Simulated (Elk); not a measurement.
# How all numerical settings together moves the magnetism of Li2MnO2, part 2 of 2

Wanted: the cheapest choice of all numerical settings together that holds the magnetic results of Li2MnO2.

Elk 11.2.3 (patched build); revPBE with U = 4.90 eV, J = 0.90 eV on Mn d; all-electron APW+lo, Dirac cores, scalar-relativistic bands.

So far, largest spin moment in the muffin-tin sphere (μB): step 2 (rung 1 (rgkmax 5, mesh 4×4×2), start ferro +) 4.61; step 3 (rung 2 (rgkmax 6, mesh 4×4×4), start ferro +) 4.63; step 4 (rung 3 (rgkmax 7, mesh 8×8×4), start ferro +) 4.64.

## (5) Rung 4 (rgkmax 8, mesh 10×10×6), start ferro +

elk.in

```
tasks
  0

xctype
  21

rgkmax
  8.0

nempty
  16

swidth
  0.003

reducebf
  0.6

epsengy
  1e-05

maxscl
  100

lmaxi
  3

lmaxapw
  10

lmaxo
  8

gmaxvr
  16.0

spinpol
  .true.

sppath
  './'

avec
  6.03767496818 0.00000000000 0.00000000000
  -3.01883748409 5.22877990225 0.00000000000
  0.00000000000 0.00000000000 10.02121763889

atoms
  3
  'Li.in'
  2
  0.6666666667 0.3333333333 0.3910000000   0.000000 0.000000 0.000000
  0.3333333333 0.6666666667 0.6090000000   0.000000 0.000000 0.000000
  'Mn.in'
  1
  0.0000000000 0.0000000000 0.0000000000   0.000000 0.000000 -0.337500
  'O.in'
  2
  0.3333333333 0.6666666667 0.2490000000   0.000000 0.000000 0.000000
  0.6666666667 0.3333333333 0.7510000000   0.000000 0.000000 0.000000

ngridk
  10 10 6

dft+u
  1 1
  2 2 0.180072 0.033074
```

Run with:

```
$ OMP_NUM_THREADS=4 elk
```

Numbers of over 12 decimals in the logs are rounded to 6 here.

The program printed:

```text
┌─────────────────────────┐
│ Elk code version 11.2.3 │
└─────────────────────────┘

All units are atomic (Hartree, Bohr, etc.)

┌─────────────────────────────────────────────────┐
│ Ground-state run starting from atomic densities │
└─────────────────────────────────────────────────┘

Lattice vectors :
   6.037674968       0.000000000       0.000000000
  -3.018837484       5.228779902       0.000000000
   0.000000000       0.000000000       10.02121764

Species : 1 (Li)
 muffin-tin radius :    1.778819175
[...]
error                       :   0.2531942722E-03

Moments :
 interstitial                :   0.1905394573
 muffin-tins
  species : 1 (Li)
   atom 1                    :   0.4638379987E-02
   atom 2                    :   0.4638379987E-02
  species : 2 (Mn)
   atom 1                    :    4.641669594
  species : 3 (O)
   atom 1                    :   0.7924803936E-01
   atom 2                    :   0.7924803936E-01
 total in muffin-tins        :    4.809442433
 total moment                :    4.999981890

┌──────────────────────────────┐
│ Self-consistent loop stopped │
└──────────────────────────────┘

Wrote STATE.OUT

[key lines of the parts left out:]
total energy                :     -1324.5839884576
```

The job ended after 14 min (4 threads of Arm Neoverse V1, shared host; peak memory 0.61 GiB; 56 min of CPU time).

Read from the output:

* magnetization: 5.000 μB
* final state: ferromagnetic
* largest moment: 4.642 μB

The largest moment moves by +0.01 μB from rung 3, at 5.1 times its CPU time.

## (6) A faulty input

An input with a fault is tried, to see how the program answers.

elk.in

```
tasks
  0

xctype
  21

rgkmax
  7.0

nempty
  14

swidth
  0.003

reducebf
  0.6

epsengy
  1e-05

maxscl
  50

lmaxi
  3

spinpol
  .true.

sppath
  './'

scale
  1.88972612

avec
  6.03767496818 0.00000000000 0.00000000000
  -3.01883748409 5.22877990225 0.00000000000
  0.00000000000 0.00000000000 10.02121763889

atoms
  3
  'Li.in'
  2
  0.6666666667 0.3333333333 0.3910000000   0.000000 0.000000 0.000000
  0.3333333333 0.6666666667 0.6090000000   0.000000 0.000000 0.000000
  'Mn.in'
  1
  0.0000000000 0.0000000000 0.0000000000   0.000000 0.000000 -0.337500
  'O.in'
  2
  0.3333333333 0.6666666667 0.2490000000   0.000000 0.000000 0.000000
  0.6666666667 0.3333333333 0.7510000000   0.000000 0.000000 0.000000

ngridk
  10 10 6

dft+u
  1 1
  2 2 0.180072 0.033074
```

Run with:

```
$ OMP_NUM_THREADS=4 elk
```

The program printed:

```text
┌─────────────────────────┐
│ Elk code version 11.2.3 │
└─────────────────────────┘

All units are atomic (Hartree, Bohr, etc.)

┌─────────────────────────────────────────────────┐
│ Ground-state run starting from atomic densities │
└─────────────────────────────────────────────────┘

Lattice vectors :
   11.40955209       0.000000000       0.000000000
  -5.704776046       9.880961957       0.000000000
   0.000000000       0.000000000       18.93735673

Species : 1 (Li)
 muffin-tin radius :    1.800000000
 atomic positions (lattice), magnetic fields (Cartesian) :
  1 :  -0.33333333  0.33333333  0.39100000    0.00000000  0.00000000  0.00000000
  2 :   0.33333333 -0.33333333 -0.39100000    0.00000000  0.00000000  0.00000000

Species : 2 (Mn)
 muffin-tin radius :    2.400000000
 atomic positions (lattice), magnetic fields (Cartesian) :
  1 :   0.00000000  0.00000000  0.00000000    0.00000000  0.00000000 -0.33750000

Species : 3 (O)
 muffin-tin radius :    1.800000000
 atomic positions (lattice), magnetic fields (Cartesian) :
  1 :   0.33333333 -0.33333333  0.24900000    0.00000000  0.00000000  0.00000000
  2 :  -0.33333333  0.33333333 -0.24900000    0.00000000  0.00000000  0.00000000

Total number of atoms per unit cell :    5
Total muffin-tin volume :    155.6219337
 ratio of muffin-tin to unit cell volume :   0.7289263075E-01

Spin treatment :
 spin-polarised
 global magnetic field (Cartesian) :    0.000000000       0.000000000       0.000000000
 collinear magnetisation in z-direction

Number of Bravais lattice symmetries :   24
Number of crystal symmetries         :   12
Crystal has inversion symmetry
Real symmetric eigensolver will be used

k-point grid :     10    10     6
k-point offset :    0.000000000       0.000000000       0.000000000
k-point set is reduced with full crystal symmetry group
Total number of k-points :       72

Muffin-tin radius times maximum |G+k| :    7.000000000
 using average radius
Maximum |G+k| for APW functions       :    3.645833333
Maximum (1/2)|G+k|²                   :    6.646050347
Maximum |G| for potential and density :    12.00000000
Constant for pseudocharge density :    7
 order of it for each species :   14  14  14
 order of it for pair densities of each species (exact exchange by exxq0 0: 14) :    8  14   8
Radial integration step length :    1

G-vector grid sizes :     45    45    75
Number of G-vectors :    62401

Maximum angular momentum used for
 APW functions            :    8
 outer part of muffin-tin :    6

Number of empty states         :     70
Total number of valence states :    174
Total number of core states    :     14

Third-order local-orbitals added for an l without core states : T
Total number of local-orbitals :     57

Exchange-correlation functional :     21     0     0
 Revised PBE, Zhang-Yang, Phys. Rev. Lett. 80, 890 (1998)
 gradient requirement :    1
 generalised gradient approximation (GGA)

DFT+U calculation
 fully localised limit (FLL)
 see Phys. Rev. B 52, R5467 (1995)
 species : 2 (Mn), l = 2, U =   0.18007200, J =   0.03307400

Smearing type :    3
 Fermi-Dirac
Smearing width :   0.3000000000E-02
Effective electronic temperature (K) :    947.3250744

Mixing type :    3
 Broyden mixing, J. Phys. A: Math. Gen. 17, L317 (1984)

Kohn-Sham potential initialised from atomic data

┌──────────────────────────────┐
│ Self-consistent loop started │
└──────────────────────────────┘

[... earlier loops left out ...]

┌─────────────────┐
│ Loop number : 5 │
└─────────────────┘

[key lines of the parts left out:]
total energy                :     -1321.6449845837
```

Elapsed: 5 min, on 4 threads; peak memory 0.88 GiB.

The run was cut off at its time limit.

The fault put into the input: lattice vectors scaled to bohr twice.

The vectors were already in bohr, so the added factor sets the atoms 1.89 times too far apart.

## (7) The rungs together

Ladder, by row:

```
rung  rgkmax     mesh  empty states an atom  state from the first start  moment, first (μB)  CPU time (s)
   1       5    4x4x2                     4               ferromagnetic               4.613          64.2
   2       6    4x4x4                     6               ferromagnetic               4.627         177.6
   3       7    8x8x4                    10               ferromagnetic               4.636         652.7
   4       8  10x10x6                    16               ferromagnetic               4.642          3331
```

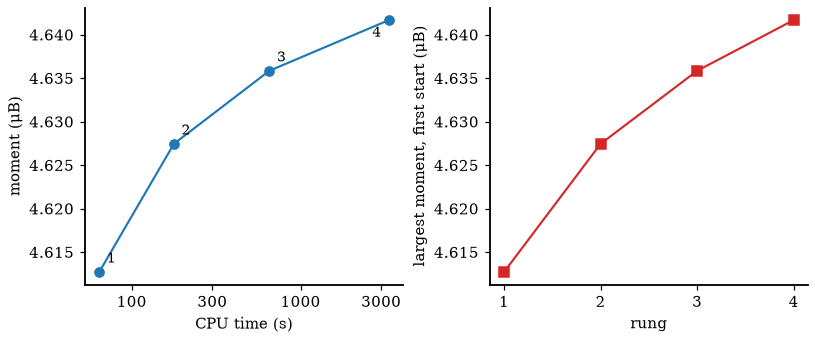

Result against cost, rungs numbered as in the table, and the moment by rung.

## (8) What came out

```
range of the moment in the table, first start             : 4.61 to 4.64 μB
range of CPU time                                         : 64 s to 56 min
first rung from which all stay within 0.03 μB of the last : 1
```

In words: From rung 1 on the result stays within 0.029 μB of the last rung, inside the margin of 0.03 μB set for it, at 1.9 % of the last rung's cost. Only the parallel start was run, so no other order was compared. With a GGA and lmaxo under 10 this build's totals carry angular errors that reach some ten meV an atom in oxides, so smaller differences are in doubt.

[Logs and program files are shortened in this print: banners, set-up blocks, solver, clock and traceback lines can be left out without a mark of their own.]

[Logs are printed without paths, hosts, clocks, repeated set-up lines and the standing remarks that a program may print on its own settings, such as how far it seeks lower states.]

[Hosts, paths, dates, database ids (printed as entryN), source tags and the programs' standing remarks are cut or masked in the printed files.]

[Where a cell is said to come from a database of computed structures, the database is the Materials Project.]
